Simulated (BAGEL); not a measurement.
# CH3Br (SMILES CBr): HF/3-21G (density fitting with qzvpp-jkfit)

Aim: the vertical singlet–triplet gap of CH3Br at HF/3-21G (density fitting with qzvpp-jkfit), from 2 runs. 

Program for the calculation: BAGEL 1.2.2.

8 further runs of the same task are left out: 4 that didn't finish, 4 set aside as unsound or not needed.

**What was measured.**

NIST CCCBDB quotes, for the gas: dipole moment 1.81 D.

The runs below are set against these values where they give the same quantity.

## 1. The system as given

CH3Br: 5 atoms, total charge 0, spin state singlet. SMILES: `CBr`. The coordinates come from a PBE0-D4/def2-TZVP relaxation.

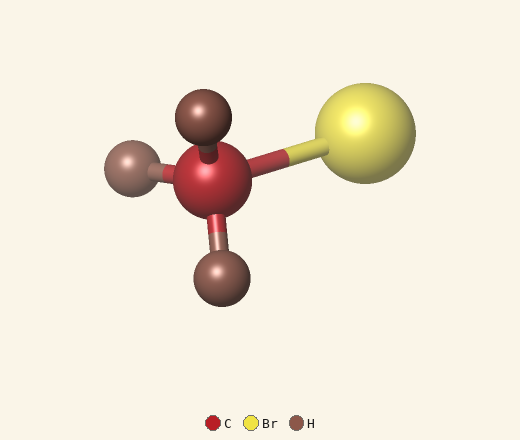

The structure, seen from a chosen angle (carbon red, bromine yellow, hydrogen brown).

## 2. A single-point energy at HF/3-21G (density fitting with qzvpp-jkfit)

input.json

```json
{ "bagel": [

{
  "title": "molecule",
  "basis": "3-21g",
  "df_basis": "qzvpp-jkfit",
  "angstrom": true,
  "geometry": [
    { "atom": "C", "xyz": [      -0.106300,       0.123600,       0.088400 ] },
    { "atom": "Br", "xyz": [       1.001100,      -1.164400,      -0.833200 ] },
    { "atom": "H", "xyz": [       0.516500,       0.973700,       0.351300 ] },
    { "atom": "H", "xyz": [      -0.506300,      -0.354100,       0.978000 ] },
    { "atom": "H", "xyz": [      -0.905000,       0.421200,      -0.584500 ] }
  ]
},

{ "title": "hf", "charge": 0 },

{ "title": "print", "file": "orbitals.molden", "orbitals": true }

]}
```

The run is started by

```sh
$ BAGEL_NUM_THREADS=1 BAGEL input.json > input.out
```

Output:

```text
* using 1 threads per process

  ===============================================================
  ===============================================================

  *** Geometry ***

  { "atom" : "C", "xyz" : [     -0.200878,      0.233570,      0.167052 ] },
  { "atom" : "Br", "xyz" : [      1.891805,     -2.200397,     -1.574520 ] },
  { "atom" : "H", "xyz" : [      0.976044,      1.840026,      0.663861 ] },
  { "atom" : "H", "xyz" : [     -0.956768,     -0.669152,      1.848152 ] },
  { "atom" : "H", "xyz" : [     -1.710202,      0.795953,     -1.104545 ] },

  Number of auxiliary basis functions:      395

  Since a DF basis is specified, we compute 2- and 3-index integrals:
    o Being stored without compression. Storage requirement is 0.004 GB

  Number of basis functions:       37
  Number of electrons      :       44

    * METHOD: MOLECULE                             0.10

  *** RHF ***

  === Nuclear Repulsion ===
    89.4597432138

      * DIIS with orbital gradients will be used.

  === RHF iteration (3-21g) ===
      0      -2599.42141111          0.01040743           0.02
      1      -2599.44014131          0.00232988           0.02
      2      -2599.44095921          0.00073038           0.02
      3      -2599.44105228          0.00014077           0.02
      4      -2599.44105663          0.00003179           0.02
      5      -2599.44105706          0.00000643           0.02
      6      -2599.44105707          0.00000156           0.02
      7      -2599.44105707          0.00000013           0.02
      8      -2599.44105707          0.00000004           0.02
      9      -2599.44105707          0.00000001           0.02
     10      -2599.44105707          0.00000000           0.02
    * SCF iteration converged.

    * Permanent dipole moment:
           (    0.447764,    -0.520783,    -0.372645) a.u.

    * METHOD: HF                                   0.29

    * METHOD: PRINT                                0.00

  ===============================================================
```

It took 0.52 s on 1 thread of Arm Neoverse V1, shared host.

## 3. The triplet at the same level

job.json

```json
{ "bagel" : [

{
  "title" : "molecule",
  "basis" : "3-21g",
  "df_basis" : "qzvpp-jkfit",
  "angstrom" : "true",
  "geometry" : [
    { "atom" : "C", "xyz" : [   -0.106300,    0.123600,    0.088400 ] },
    { "atom" : "Br", "xyz" : [    1.001100,   -1.164400,   -0.833200 ] },
    { "atom" : "H", "xyz" : [    0.516500,    0.973700,    0.351300 ] },
    { "atom" : "H", "xyz" : [   -0.506300,   -0.354100,    0.978000 ] },
    { "atom" : "H", "xyz" : [   -0.905000,    0.421200,   -0.584500 ] }
  ]
},
{
  "title" : "uhf",
  "nopen" : 2
},
{
  "title" : "print",
  "file" : "orbitals.molden",
  "orbitals" : "true"
}

]}
```

The run is started by

```sh
$ BAGEL_NUM_THREADS=1 BAGEL job.json > job.out
```

Output:

```text
* using 1 threads per process

  ===============================================================
  ===============================================================

  *** Geometry ***

  { "atom" : "C", "xyz" : [     -0.200878,      0.233570,      0.167052 ] },
  { "atom" : "Br", "xyz" : [      1.891805,     -2.200397,     -1.574520 ] },
  { "atom" : "H", "xyz" : [      0.976044,      1.840026,      0.663861 ] },
  { "atom" : "H", "xyz" : [     -0.956768,     -0.669152,      1.848152 ] },
  { "atom" : "H", "xyz" : [     -1.710202,      0.795953,     -1.104545 ] },

  Number of auxiliary basis functions:      395

  Since a DF basis is specified, we compute 2- and 3-index integrals:
    o Being stored without compression. Storage requirement is 0.004 GB

  Number of basis functions:       37
  Number of electrons      :       44

    * METHOD: MOLECULE                             0.10

  *** Open-shell HF ***

  === Nuclear Repulsion ===
    89.4597432138

      * DIIS with orbital gradients will be used.

  === UHF iteration (3-21g) ===
      0      -2599.18005399          0.02886802           0.04
      1      -2599.21661652          0.00808069           0.04
      2      -2599.22378518          0.00455995           0.04
      3      -2599.22564441          0.00208090           0.04
      4      -2599.22687901          0.00042280           0.04
      5      -2599.22698234          0.00010879           0.03
      6      -2599.22700181          0.00003396           0.04
      7      -2599.22700691          0.00001973           0.04
      8      -2599.22700892          0.00000702           0.04
      9      -2599.22700916          0.00000128           0.04
     10      -2599.22700916          0.00000046           0.03
     11      -2599.22700916          0.00000014           0.03
     12      -2599.22700916          0.00000007           0.04
     13      -2599.22700916          0.00000004           0.04
     14      -2599.22700916          0.00000003           0.04
     15      -2599.22700916          0.00000002           0.04
     16      -2599.22700916          0.00000001           0.04
     17      -2599.22700916          0.00000001           0.04
    * SCF iteration converged.

    * S^2 (UHF) is 2.0078

    * Permanent dipole moment:
           (   -0.121936,     0.128972,     0.077167) a.u.

    * METHOD: UHF                                  0.74

    * METHOD: PRINT                                0.00

  ===============================================================
```

It took 0.99 s on 1 thread of Arm Neoverse V1, shared host.

## 4. What came out

At HF/3-21G (density fitting with qzvpp-jkfit):

| quantity | value |
| --- | --- |
| singlet: total energy | -2599.44106 Eh |
| singlet: dipole moment | 1.99 D |
| singlet: HOMO energy | -10.61 eV |
| singlet: LUMO energy | 4.78 eV |
| singlet: HOMO–LUMO gap | 15.38 eV |
| triplet: total energy | -2599.22701 Eh |
| triplet: dipole moment | 0.49 D |
| triplet: ⟨S²⟩ | 2.008 |
| vertical energy of the triplet above the singlet | 5.825 eV |

**Reading.** At this shape the triplet lies 5.82 eV (562 kJ/mol) above the singlet. At HF/3-21G: Experiment gives 1.81 D for the dipole moment (NIST CCCBDB), so the computed value is 0.18 D (10 %) too high.
